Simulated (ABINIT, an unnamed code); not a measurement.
**KIO3 (R3): bands and cutoff in G0W0 with ABINIT**

What does each rung of G0W0 on KIO3 (R3) cost, and what does it buy?

Main program and level: ABINIT 10.8.3; PBEsol and many-body steps on it, plane waves.

## Step 1: The starting structure

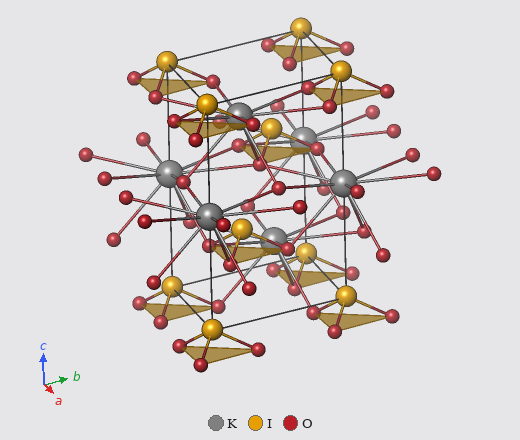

The starting structure, seen slightly off an axis (potassium grey, iodine orange, oxygen red). This picture shows the conventional cell, with its axes. Some periodic images of atoms are drawn too.

As a file:

```cif
data_structure
_symmetry_space_group_name_H-M 'R3:H'
_symmetry_Int_Tables_number 146
_cell_length_a 6.3102
_cell_length_b 6.3102
_cell_length_c 8.0370
_cell_angle_alpha 90.000
_cell_angle_beta 90.000
_cell_angle_gamma 120.000
_cell_volume 277.15
loop_
_atom_site_label
_atom_site_type_symbol
_atom_site_symmetry_multiplicity
_atom_site_Wyckoff_symbol
_atom_site_fract_x
_atom_site_fract_y
_atom_site_fract_z
_atom_site_occupancy
K1 K 3 a 0.33333 0.66667 0.17246 1
I1 I 3 a 0.33333 0.66667 0.67141 1
O1 O 9 b 0.70242 0.84023 0.89757 1
```

The cell and positions are those that the Materials Project relaxed with its own functionals (PBE, PBE+U or r2SCAN), kept fixed. Spin-orbit coupling is left out unless a step names it.

## Step 2: Empty states on the mesh, 2×2×2 mesh, 183 bands

This step: ABINIT 10.8.3; DFT, PBEsol, plane waves, norm-conserving pseudopotentials.

The sums over transitions need many empty states on a uniform mesh; this step solves for them.

run.abi

```
acell 3*1.0 Angstrom
rprim 
  3.155098949409 1.821597227778 2.678999402088
  -3.155098949409 1.821597227778 2.678999402088
  0.000000000000 -3.643194455506 2.678999402123
ntypat 3
znucl 19 53 8
natom 5
typat 1 2 3 3 3
xred 
  0.505789000000 0.505789000000 0.505789000000
  0.004742000000 0.004742000000 0.004742000000
  0.599984000000 0.035378000000 0.057337000000
  0.035378000000 0.057337000000 0.599984000000
  0.057337000000 0.599984000000 0.035378000000
pp_dirpath "pseudos"
pseudos "K.upf, I.upf, O.upf"
ecut 36
ngkpt 2 2 2
nshiftk 1
shiftk 0 0 0
kptopt 1
chksymbreak 0
iscf -2
irdden 1
istwfk *1
nband 183
nbdbuf 16
tolwfr 1e-09
nstep 60
prtvol 0
indata_prefix "in"
outdata_prefix "out"
tmpdata_prefix "tmp"
```

Started as:

```
OMP_NUM_THREADS=1 mpirun -n 4 abinit run.abi > log
```

Numbers of over 12 decimals in the logs are rounded to 6 here.

The log of the run:

```text
.Version 10.8.3 of ABINIT. v10.8.2 released Aug 2026.

 Symmetries : space group R3 (#146); Bravais hR (rhombohedral)
[... echo of the input left out ...]
== DATASET  1 ==================================================================
-   mpi_nproc: 4, omp_nthreads: 1 (-1 if OMP is not activated)

--- !DatasetInfo
iteration_state: {dtset: 1, }
dimensions: {natom: 5, nkpt: 4, mband: 183, nsppol: 1, nspinor: 1, nspden: 1, mpw: 6433, }
cutoff_energies: {ecut:  36.0, pawecutdg:  -1.0, }
[...]
2.69963    2.71521    2.72294    2.72294    2.73724    2.73724    2.74827    2.75304
   2.77736    2.80709    2.85055    2.85055    2.85569    2.86044    2.86044    2.89647
   2.90239    2.90239    2.91273    2.91284    2.92340    2.95573    2.96758
 prteigrs : prtvol=0 or 1, do not print more k-points.

== END DATASET(S) ==============================================================
================================================================================

 -outvars: echo values of variables after computation  --------
            nband         183
             nkpt           4
          spgroup         146
 [... the other variables as echoed above ...]

 Calculation completed.
```

Run time: 39 s. Hardware: 4 MPI ranks of Arm Neoverse V2, shared host; peak memory 0.41 GiB; 2.6 min of CPU time.

This step gave:

```
gap                                                           : 2.457 eV
k of the valence top                                          : 0.5, 0.5, 0.5
k of the conduction bottom                                    : 0.5, 0.5, 0.5
least direct gap                                              : 2.457 eV
k points computed                                             : 4
lowest point of the top converged band, above the valence top : 72.8705 eV
```

On this mesh the gap is 2.457 eV.

The density comes from a self-consistent run that is not shown.

## Step 3: Screening, 2×2×2 mesh, 35 bands, screening to 62.6 eV

The RPA dielectric matrix is built and inverted for each q.

This step: RPA screening on PBEsol, plane waves, norm-conserving pseudopotentials.

run.abi, as its differences from that of step 2:

```diff
@@ -23,10 +23,11 @@
 chksymbreak 0
-iscf -2
-irdden 1
 istwfk *1
-nband 183
-nbdbuf 16
-tolwfr 1e-09
-nstep 60
-prtvol 0
+occopt 1
+irdwfk 1
+optdriver 3
+nband 35
+ecuteps 2.3
+inclvkb 2
+awtr 1
+symchi 1
 indata_prefix "in"
```

The log of the run:

```text
.Version 10.8.3 of ABINIT. v10.8.2 released Aug 2026.

 Symmetries : space group R3 (#146); Bravais hR (rhombohedral)
[... echo of the input left out ...]
== DATASET  1 ==================================================================
-   mpi_nproc: 4, omp_nthreads: 1 (-1 if OMP is not activated)

--- !DatasetInfo
iteration_state: {dtset: 1, }
dimensions: {natom: 5, nkpt: 4, mband: 35, nsppol: 1, nspinor: 1, nspden: 1, mpw: 6433, }
cutoff_energies: {ecut:  36.0, pawecutdg:  -1.0, }
electrons: {nelect:   3.40000000E+01, charge:   0.00000000E+00, occopt:   1.00000000E+00, tsmear:   1.00000000E-02, }

 SCREENING: Calculation of the susceptibility and dielectric matrices

 Based on a program developped by R.W. Godby, V. Olevano, G. Onida, and L. Reining.
 Incorporated in ABINIT by V. Olevano, G.-M. Rignanese, and M. Torrent.
.Using double precision arithmetic ; gwpc =  8

[... cell and pseudopotentials left out ...]
--------------------------------------------------------------------------------

 ==== K-mesh for the wavefunctions ====
 Number of points in the irreducible wedge :     4
[... list of points left out ...]
 Together with  3 symmetry operations and time-reversal symmetry
 yields     8 points in the full Brillouin Zone.

 ==== Q-mesh for the screening function ====
 Number of points in the irreducible wedge :     4
[... list of points left out ...]
 Together with  3 symmetry operations and time-reversal symmetry
 yields     8 points in the full Brillouin Zone.

 setmesh: FFT mesh size selected  =    30x   30x   30
          total number of points  =        27000

 vcoul_init : cutoff-mode = AUXILIARY_FUNCTION
 q-points for optical limit:   1
     1)      0.000010    0.000020    0.000030

- screening: taking advantage of time-reversal symmetry
- Maximum band index for partially occupied states nbvw = 17
- Remaining bands to be divided among processors   nbcw = 18
- Number of bands treated by each node ~4

 Number of electrons calculated from density =   34.0000; Expected =   34.0000
 average of density, n =  0.054537
 r_s =    1.6358
 omega_plasma =   22.5269 [eV]

 calculating chi0 at frequencies [eV] :
  1    0.000000E+00    0.000000E+00
  2    0.000000E+00    2.252694E+01

--------------------------------------------------------------------------------
  q-point number  1        q = ( 0.000000, 0.000000, 0.000000) [r.l.u.]
--------------------------------------------------------------------------------
[... chi0 elements left out ...]
 For q-point:  0.000010 0.000020 0.000030
  dielectric constant =   4.2096
  dielectric constant without local fields =   4.9187

  Average fulfillment of the sum rule on Im[epsilon] for q-point    1 :     23.03  [%]
[... wings left out ...]
  q-point number  2        q = ( 0.500000, 0.000000, 0.000000) [r.l.u.]
--------------------------------------------------------------------------------
[... chi0 elements left out ...]
  Average fulfillment of the sum rule on Im[epsilon] for q-point    2 :     34.56  [%]

 [... 2 further q-points ...]
```

The job ended after 4.5 s (4 MPI ranks; peak memory 0.51 GiB).

Numbers from this step:

```
ε∞ with local fields, on this mesh, along the program's q direction : 4.210
the same without local fields                                       : 4.919
plasma frequency                                                    : 22.53 eV
plane waves in the screening matrix                                 : 93
```

Local fields lower ε∞ by 14 %. On a Γ-centred mesh this coarse the value itself is usually too large, while a short band sum pulls it down.

## Step 4: 35 bands, 62.6 eV

The self-energy is evaluated for the states that the input lists, and the levels follow from it, in one-shot runs by the linearised quasiparticle equation.

This step: G0W0 on PBEsol, plane waves, norm-conserving pseudopotentials.

run.abi, as its differences from that of step 3:

```diff
@@ -26,8 +26,17 @@
 irdwfk 1
-optdriver 3
+optdriver 4
 nband 35
+gwcalctyp 0
+ecutsigx 36
+symsigma 1
+nkptgw 2
+kptgw 
+  0.5000000000 0.5000000000 0.5000000000
+  0.0000000000 0.0000000000 0.0000000000
+bdgw 
+  16 19
+  15 20
 ecuteps 2.3
-inclvkb 2
-awtr 1
-symchi 1
+irdscr 1
+ppmodel 1
 indata_prefix "in"
```

The log of the run:

```text
.Version 10.8.3 of ABINIT. v10.8.2 released Aug 2026.

 Symmetries : space group R3 (#146); Bravais hR (rhombohedral)
[... echo of the input left out ...]
== DATASET  1 ==================================================================
-   mpi_nproc: 4, omp_nthreads: 1 (-1 if OMP is not activated)

--- !DatasetInfo
iteration_state: {dtset: 1, }
dimensions: {natom: 5, nkpt: 4, mband: 35, nsppol: 1, nspinor: 1, nspden: 1, mpw: 6433, }
cutoff_energies: {ecut:  36.0, pawecutdg:  -1.0, }
electrons: {nelect:   3.40000000E+01, charge:   0.00000000E+00, occopt:   1.00000000E+00, tsmear:   1.00000000E-02, }

 SIGMA: Calculation of the GW corrections

 Based on a program developped by R.W. Godby, V. Olevano, G. Onida, and L. Reining.
 Incorporated in ABINIT by V. Olevano, G.-M. Rignanese, and M. Torrent.
.Using double precision arithmetic ; gwpc =  8

[... cell and pseudopotentials left out ...]
--------------------------------------------------------------------------------

 ==== K-mesh for the wavefunctions ====
 Number of points in the irreducible wedge :     4
[... list of points left out ...]
 Together with  3 symmetry operations and time-reversal symmetry
 yields     8 points in the full Brillouin Zone.

 ==== Q-mesh for screening function ====
 Number of points in the irreducible wedge :     4
[... list of points left out ...]
 Together with  3 symmetry operations and time-reversal symmetry
 yields     8 points in the full Brillouin Zone.

 vcoul_init : cutoff-mode = AUXILIARY_FUNCTION
 q-points for optical limit:   1
     1)      0.000010    0.000020    0.000030
 setmesh: FFT mesh size selected  =    48x   48x   48
          total number of points  =       110592

 Number of electrons calculated from density =   34.0000; Expected =   34.0000
 average of density, n =  0.054537
 r_s =    1.6358
 omega_plasma =   22.5269 [eV]

 === KS Band Gaps ===
  >>>> For spin  1
   Minimum direct gap =   2.4574 [eV], located at k-point      :   0.5000  0.5000  0.5000
   Fundamental gap    =   2.4574 [eV], Top of valence bands at :   0.5000  0.5000  0.5000
                                       Bottom of conduction at :   0.5000  0.5000  0.5000
 SIGMA fundamental parameters:
 PLASMON POLE MODEL  1
 number of plane-waves for SigmaX                 6433
 number of plane-waves for SigmaC and W             93
 number of plane-waves for wavefunctions          6433
 number of bands                                    35
 number of independent spin polarizations            1
 number of spinorial components                      1
 number of k-points in IBZ                           4
 number of q-points in IBZ                           4
 number of symmetry operations                       3
 number of k-points in BZ                            8
 number of q-points in BZ                            8
 number of frequencies for dSigma/dE                 9
 frequency step for dSigma/dE [eV]                0.25
 number of omega for Sigma on real axis              0
 max omega for Sigma on real axis  [eV]           0.00
 zcut for avoiding poles [eV]                     0.10

 EPSILON^-1 parameters (SCR file):
 dimension of the eps^-1 matrix on file             93
 dimension of the eps^-1 matrix used                93
 number of plane-waves for wavefunctions          6433
 number of bands                                    35
 number of q-points in IBZ                           4
 number of frequencies                               2
 number of real frequencies                          1
 number of imag frequencies                          1

 matrix elements of self-energy operator (all in [eV])

 Perturbative Calculation

--- !SelfEnergy_ee
iteration_state: {dtset: 1, }
kpoint     : [   0.500,    0.500,    0.500, ]
spin       : 1
KS_gap     :    2.457
QP_gap     :    4.471
Delta_QP_KS:    2.014
data: !SigmaeeData |
     Band     E0 <VxcDFT>   SigX SigC(E0)      Z dSigC/dE  Sig(E)    E-E0       E
       16   1.318 -19.348 -24.620   4.961   0.752  -0.331 -19.582  -0.234   1.084
       17   1.914 -16.956 -20.562   3.557   0.788  -0.269 -16.995  -0.039   1.875
       18   4.371 -13.616  -9.527  -1.675   0.818  -0.222 -11.641   1.975   6.346
       19   4.371 -13.616  -9.527  -1.675   0.818  -0.222 -11.641   1.975   6.346

--- !SelfEnergy_ee
iteration_state: {dtset: 1, }
kpoint     : [   0.000,    0.000,    0.000, ]
spin       : 1
KS_gap     :    5.973
QP_gap     :    7.757
Delta_QP_KS:    1.785
data: !SigmaeeData |
     Band     E0 <VxcDFT>   SigX SigC(E0)      Z dSigC/dE  Sig(E)    E-E0       E
       15   0.613 -18.621 -23.990   4.977   0.751  -0.331 -18.915  -0.294   0.318
       16   0.613 -18.621 -23.990   4.977   0.751  -0.331 -18.915  -0.294   0.318
       17   0.870 -18.685 -24.138   5.054   0.750  -0.334 -18.984  -0.299   0.571
       18   6.843  -9.380  -5.052  -2.577   0.849  -0.178  -7.894   1.486   8.328
       19   8.373 -16.604 -10.953  -2.345   0.787  -0.271 -14.002   2.601  10.975
       20   8.373 -16.604 -10.953  -2.345   0.787  -0.271 -14.002   2.601  10.975

== END DATASET(S) ==============================================================
================================================================================

 -outvars: echo values of variables after computation  --------
           etotal      0.0000000000E+00
            nband          35
             nkpt           4
          spgroup         146
 [... the other variables as echoed above ...]

 Calculation completed.
```

Elapsed: 3 s, on 4 MPI ranks; peak memory 0.3 GiB.

Numbers from this step:

- G0W0 gap on the points computed: 4.471 eV
- starting gap on the mesh: 2.457 eV
- k of the valence top: 0.5, 0.5, 0.5
- k of the conduction bottom: 0.5, 0.5, 0.5
- Z at the valence top: 0.788
- Z at the conduction bottom: 0.818
- least direct G0W0 gap on the computed points: 4.471 eV

The gap on the mesh goes from 2.46 eV to 4.47 eV, a correction of +2.01 eV.

## Step 5: Screening, 2×2×2 mesh, 78 bands, screening to 114.3 eV

This step: RPA screening on PBEsol, plane waves, norm-conserving pseudopotentials.

run.abi, as its differences from that of step 4:

```diff
@@ -26,17 +26,8 @@
 irdwfk 1
-optdriver 4
-nband 35
-gwcalctyp 0
-ecutsigx 36
-symsigma 1
-nkptgw 2
-kptgw 
-  0.5000000000 0.5000000000 0.5000000000
-  0.0000000000 0.0000000000 0.0000000000
-bdgw 
-  16 19
-  15 20
-ecuteps 2.3
-irdscr 1
-ppmodel 1
+optdriver 3
+nband 78
+ecuteps 4.2
+inclvkb 2
+awtr 1
+symchi 1
 indata_prefix "in"
```

The log of the run:

```text
.Version 10.8.3 of ABINIT. v10.8.2 released Aug 2026.

 Symmetries : space group R3 (#146); Bravais hR (rhombohedral)
[... echo of the input left out ...]
== DATASET  1 ==================================================================
-   mpi_nproc: 4, omp_nthreads: 1 (-1 if OMP is not activated)

--- !DatasetInfo
iteration_state: {dtset: 1, }
dimensions: {natom: 5, nkpt: 4, mband: 78, nsppol: 1, nspinor: 1, nspden: 1, mpw: 6433, }
cutoff_energies: {ecut:  36.0, pawecutdg:  -1.0, }
electrons: {nelect:   3.40000000E+01, charge:   0.00000000E+00, occopt:   1.00000000E+00, tsmear:   1.00000000E-02, }

 SCREENING: Calculation of the susceptibility and dielectric matrices

 Based on a program developped by R.W. Godby, V. Olevano, G. Onida, and L. Reining.
 Incorporated in ABINIT by V. Olevano, G.-M. Rignanese, and M. Torrent.
.Using double precision arithmetic ; gwpc =  8

[... cell and pseudopotentials left out ...]
--------------------------------------------------------------------------------

 ==== K-mesh for the wavefunctions ====
 Number of points in the irreducible wedge :     4
[... list of points left out ...]
 Together with  3 symmetry operations and time-reversal symmetry
 yields     8 points in the full Brillouin Zone.

 ==== Q-mesh for the screening function ====
 Number of points in the irreducible wedge :     4
[... list of points left out ...]
 Together with  3 symmetry operations and time-reversal symmetry
 yields     8 points in the full Brillouin Zone.

 setmesh: FFT mesh size selected  =    32x   32x   32
          total number of points  =        32768

 vcoul_init : cutoff-mode = AUXILIARY_FUNCTION
 q-points for optical limit:   1
     1)      0.000010    0.000020    0.000030

- screening: taking advantage of time-reversal symmetry
- Maximum band index for partially occupied states nbvw = 17
- Remaining bands to be divided among processors   nbcw = 61
- Number of bands treated by each node ~15

 Number of electrons calculated from density =   34.0000; Expected =   34.0000
 average of density, n =  0.054537
 r_s =    1.6358
 omega_plasma =   22.5269 [eV]

 calculating chi0 at frequencies [eV] :
  1    0.000000E+00    0.000000E+00
  2    0.000000E+00    2.252694E+01

--------------------------------------------------------------------------------
  q-point number  1        q = ( 0.000000, 0.000000, 0.000000) [r.l.u.]
--------------------------------------------------------------------------------
[... chi0 elements left out ...]
 For q-point:  0.000010 0.000020 0.000030
  dielectric constant =   4.2863
  dielectric constant without local fields =   5.0708

  Average fulfillment of the sum rule on Im[epsilon] for q-point    1 :     48.96  [%]
[... wings left out ...]
  q-point number  2        q = ( 0.500000, 0.000000, 0.000000) [r.l.u.]
--------------------------------------------------------------------------------
[... chi0 elements left out ...]
  Average fulfillment of the sum rule on Im[epsilon] for q-point    2 :     57.89  [%]

 [... 2 further q-points ...]
```

Wall time 8.9 s (4 MPI ranks); peak memory 0.69 GiB.

Numbers from this step:

```
ε∞ with local fields, on this mesh, along the program's q direction : 4.286
the same without local fields                                       : 5.071
plasma frequency                                                    : 22.53 eV
plane waves in the screening matrix                                 : 251
```

(Part 1 of 2 ends here.)

[Paths, hosts, dates, memory and timing lines, banners, echoed tables and standing remarks are left out of the program output.]

[Logs are printed without paths, hosts, clocks, repeated set-up lines and the standing remarks that a program may print on its own settings, such as how far it seeks lower states.]

[Runs of the session that timed out or met a known fault of the program may be left out.]

[Hosts, paths, dates, database ids (printed as entryN), source tags and the programs' standing remarks are cut or masked in the printed files.]

[G0W0 gaps are taken among the corrected bands and points alone; a level outside them can change the order at an edge.]

[Where the unnamed code stands beside ABINIT at settings called matched, ABINIT's density can come from a denser mesh and the files from another edition; pairs whose starting gaps differed by over 0.03 eV were left out, so agreement reads better than it is.]
